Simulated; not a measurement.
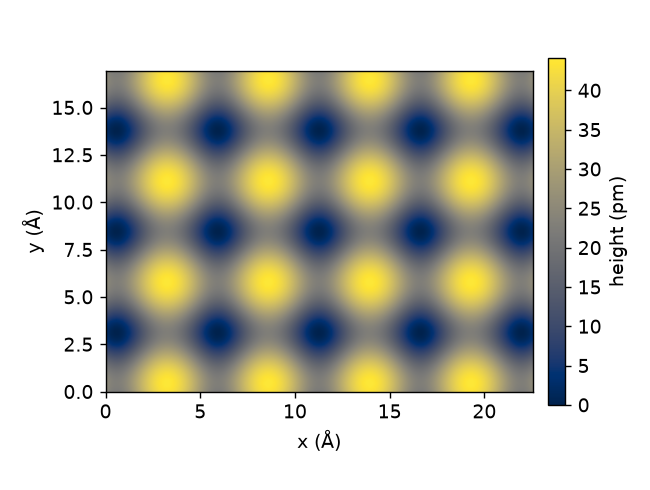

Simulated STM image (constant-current image at a set point of 3.4 × 10⁻⁵ e/Å³, sample bias −2.00 V).

The STM signal is simulated in the Tersoff–Hamann approximation. Bias windows are sharp sums over the levels of the k mesh.

Question: Give the periodicity of the image.

Answer: The pattern repeats on a square lattice with shortest vectors of 5.4 Å at 90°, a cell of 28.8 Å².

The surface:

Na3Bi(100) (Fm-3m bulk, the cell from a database of computed structures, not from a measurement, 4 atomic planes (those closer than 0.6 Å count as one), 7 Å, NaBi-terminated) with one Bi vacancy per surface cell (the only one of its kind in that plane of the cell). The brightest spots lie over the top Na atoms; the darkest points are over the vacancy.

All numbers here come from an electronic-structure code, DFT PBE, scalar-relativistic, plane waves, PAW. Cutoff 420 eV, 10 × 10 k-points, Gaussian smearing 0.1 eV, dipole correction. The slab is a cut without reconstruction beyond its cell, at the source's lattice constants, with its lower half held fixed and the rest relaxed. The defects repeat every 5.4 Å and interact, so states at the Fermi level and the work function belong to this dense array. No spin polarisation. Spin–orbit coupling is left out; with Bi it can shift levels and gaps. The run warns that the functional's potential is rough in the thin density of the vacuum, where the tip is; weak contrasts and barriers may feel it.

Of two timed runs behind this (inputs of 7 atoms), the shorter needed 94 s of wall time and the longer 95 s, on one thread of Arm Neoverse V1. Among them: PBE relaxation, 95 s. Launch command: `dft run input.yaml --threads 1 --pin off --max-ram 2211MiB --backend cpu --events-out ev --progress --plain --runs-dir out`. The hosts were shared, so the times are rough. The program was a development build.
